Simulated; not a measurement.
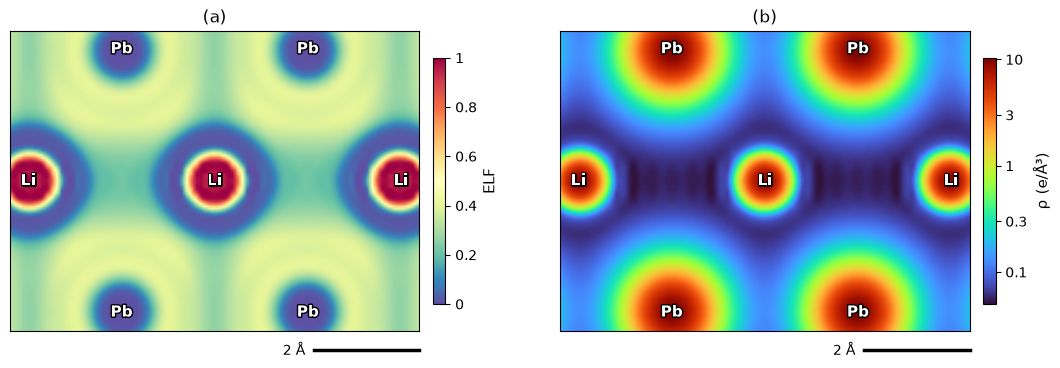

LiPb. (a) ELF; (b) valence charge density (pseudo) on the (011) plane of the conventional cell.

Space group Pm-3m; started from the LiPb prototype.

Theory: DFT PBE, spin-orbit coupling, plane waves, PAW.

Interpret the plot.

Answer. Atoms in the plane: Li and Pb.
Li–Pb (3.05 Å): ρ is about 0.14 e/Å³ halfway; the ELF is about 0.40 at the midpoint.
Between the atoms the lowest density in this plane is 0.05 e/Å³.
The features right at Li lie inside the PAW spheres, where the map follows smoothed inner orbitals and isn't to be read closely.

Metal or insulator at this level of theory?

Answer. It is metallic or semimetallic at this level of theory: no gap opens.

Timing: a run of the PBE single point with spin-orbit coupling behind this took 9.3 s of wall time on 4 threads of Arm Neoverse V2. Shared host; development build.
